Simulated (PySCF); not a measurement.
CH₃Na: polarizability calculation

The run: polarizability calculation of CH₃Na, SMILES [CH3][Na]. Method and program: SVWN5/cc-pVDZ, RKS (PySCF 2.14.0).

The geometry comes from this level: PBE0-D4/def2-TZVP.

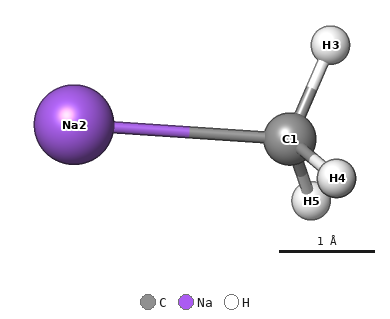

**Figure 1.** The structure (ball-and-stick view, seen at a tilt; atoms are numbered from 1 in the order of the input). Sticks mark near contacts.

## Summary

```csv
quantity,value
outcome,converged
total energy,−200.919945 hartree
basis functions,47
HOMO,−3.78 eV
LUMO,−1.80 eV
dipole moment,4.68 D
hardware,"1 thread of Intel Xeon (Granite Rapids), 12 GiB of memory available, shared host"
wall time,2 min
peak memory,0.19 GiB
```

## Input file (job.py)
```python
import numpy
from pyscf import gto, dft
from pyscf.prop.polarizability import rks

mol = gto.Mole()
mol.atom = '''
C   -0.098700  -0.066600  -0.202600
Na   0.994600   0.455400   1.752700
H   -0.020200  -1.138000  -0.414200
H   -1.160000   0.192900  -0.132200
H    0.334200   0.482600  -1.045000
'''
mol.verbose = 4
mol.basis = 'cc-pvdz'
mol.max_memory = 1860
mol.spin = 0
mol.build()

mf = dft.RKS(mol, xc='svwn')
mf.grids.level = 6
mf.conv_tol = 1e-10
mf.kernel()
if not mf.converged:
    mf = mf.newton().run(mf.mo_coeff, mf.mo_occ)

e_tot = mf.e_tot
print(f'total energy: {e_tot:.8f} hartree')
pol = rks.Polarizability(mf)
alpha = pol.polarizability()
print('isotropic polarizability %.4f bohr^3' % (numpy.trace(alpha) / 3))
alpha_w = pol.polarizability_with_freq(freq=0.0774)
```

Launch command:
```bash
OMP_NUM_THREADS=1 python job.py
```

## Log
```
PySCF version 2.14.0

[INPUT] num. atoms = 5
[INPUT] num. electrons = 20
[INPUT] charge = 0
[INPUT] spin (= nelec alpha-beta = 2S) = 0
[INPUT] symmetry False subgroup None
[INPUT] Mole.unit = angstrom
[INPUT] Symbol           X                Y                Z      unit          X                Y                Z       unit  Magmom
[INPUT]  1 C     -0.098700000000  -0.066600000000  -0.202600000000 AA   -0.186515968495  -0.125855759896  -0.382858512837 Bohr   0.0
[INPUT]  2 Na     0.994600000000   0.455400000000   1.752700000000 AA    1.879521603492   0.860581277127   3.312122978525 Bohr   0.0
[INPUT]  3 H     -0.020200000000  -1.138000000000  -0.414200000000 AA   -0.038172467716  -2.150508329755  -0.782724560795 Bohr   0.0
[INPUT]  4 H     -1.160000000000   0.192900000000  -0.132200000000 AA   -2.192082304495   0.364528169429  -0.249821793668 Bohr   0.0
[INPUT]  5 H      0.334200000000   0.482600000000  -1.045000000000 AA    0.631546470830   0.911981827715  -1.974763800170 Bohr   0.0

nuclear repulsion = 30.8526850132382
number of shells = 19
number of NR pGTOs = 88
number of NR cGTOs = 47
basis = cc-pvdz
ecp = {}

******** <class 'pyscf.dft.rks.RKS'> ********
method = RKS
initial guess = minao
damping factor = 0
level_shift factor = 0
DIIS = <class 'pyscf.scf.diis.CDIIS'>
diis_start_cycle = 1
diis_space = 8
diis_damp = 0
SCF conv_tol = 1e-10
SCF conv_tol_grad = None
SCF max_cycles = 50
direct_scf = True
direct_scf_tol = 1e-13
XC library pyscf.dft.libxc version 7.0.0
    S. Lehtola, C. Steigemann, M. J.T. Oliveira, and M. A.L. Marques.,  SoftwareX 7, 1–5 (2018)
XC functionals = svwn
    P. A. M. Dirac.,  Math. Proc. Cambridge Philos. Soc. 26, 376 (1930)
    F. Bloch.,  Z. Phys. 57, 545 (1929)
    S. H. Vosko, L. Wilk, and M. Nusair.,  Can. J. Phys. 58, 1200 (1980)
radial grids:
    Treutler-Ahlrichs [JCP 102, 346 (1995); DOI:10.1063/1.469408] (M4) radial grids

becke partition: Becke, JCP 88, 2547 (1988); DOI:10.1063/1.454033
pruning grids: <function nwchem_prune>
grids dens level: 6
symmetrized grids: False
atomic radii adjust function: <function treutler_atomic_radii_adjust>
small_rho_cutoff = 0
Set gradient conv threshold to 1e-05
Initial guess from minao.
tot grids = 226392
init E= -200.754891116083
  HOMO = -0.286667212219187  LUMO = -0.0869153308316002  gap/eV = 5.43553
cycle= 1 E= -200.775317643934  delta_E= -0.0204  |g|= 0.654  |ddm|= 1.71
  HOMO = -0.0659211153128414  LUMO = 0.0134668877953183  gap/eV = 2.16026
cycle= 2 E= -199.808546825636  delta_E= 0.967  |g|=  1.4  |ddm|= 2.14
  HOMO = -0.190637303538372  LUMO = -0.0525290911753902  gap/eV = 3.75812
cycle= 3 E= -200.89943633551  delta_E= -1.09  |g|= 0.189  |ddm|= 1.92
  HOMO = -0.122466828288887  LUMO = -0.0542589592111247  gap/eV = 1.85603
cycle= 4 E= -200.914738068409  delta_E= -0.0153  |g|= 0.103  |ddm|= 0.575
  HOMO = -0.135821048311685  LUMO = -0.0615138997375144  gap/eV = 2.02200
cycle= 5 E= -200.919922988554  delta_E= -0.00518  |g|= 0.00737  |ddm|= 0.179
  HOMO = -0.137923921386146  LUMO = -0.0655669773628489  gap/eV = 1.96893
cycle= 6 E= -200.919926307837  delta_E= -3.32e-06  |g|= 0.00631  |ddm|= 0.0178
  HOMO = -0.139011977474282  LUMO = -0.0662067038187204  gap/eV = 1.98113
cycle= 7 E= -200.919945077628  delta_E= -1.88e-05  |g|= 0.000488  |ddm|= 0.0101
  HOMO = -0.139053183796904  LUMO = -0.0662350057451455  gap/eV = 1.98148
cycle= 8 E= -200.919945178051  delta_E= -1e-07  |g|= 0.000148  |ddm|= 0.000637
  HOMO = -0.139074329311581  LUMO = -0.0662463788529162  gap/eV = 1.98175
cycle= 9 E= -200.919945187627  delta_E= -9.58e-09  |g|= 1.33e-05  |ddm|= 0.000207
  HOMO = -0.139076055250691  LUMO = -0.0662472394032845  gap/eV = 1.98177
cycle= 10 E= -200.9199451877  delta_E= -7.39e-11  |g|= 3.9e-07  |ddm|= 1.84e-05
  HOMO = -0.139076233998257  LUMO = -0.0662471556258879  gap/eV = 1.98178
```

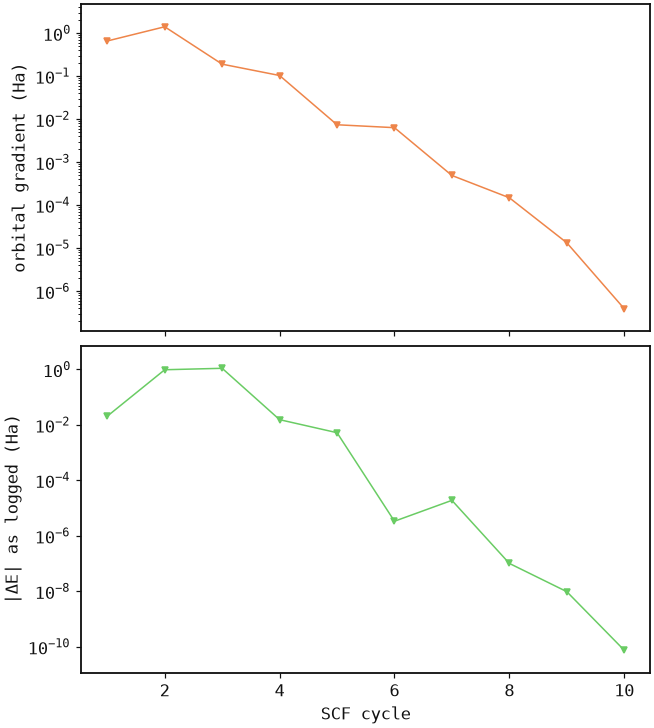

**Figure 2.** Convergence of the self-consistent field: orbital gradient and size of the energy change against the SCF cycle. The residual comes down, with one marked jump up, by a factor of about 2, at step 2.

```
Extra cycle  E= -200.9199451877  delta_E= 8.53e-13  |g|= 1.56e-06  |ddm|= 2.94e-06
converged SCF energy = -200.9199451877
total energy: -200.91994519 hartree
Isotropic polarizability 62.5729300382
Polarizability anisotropy 30.6940682836
isotropic polarizability 62.5729 bohr^3
```

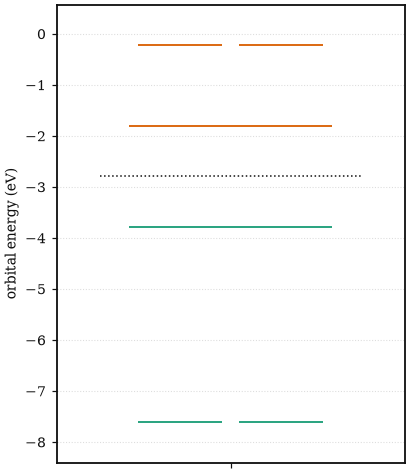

**Figure 3.** Orbital energies near the frontier; the dotted line parts filled from empty levels, and levels within 0.02 eV of each other stand side by side. Highest filled −3.78 eV, lowest empty −1.80 eV, 1.98 eV apart.
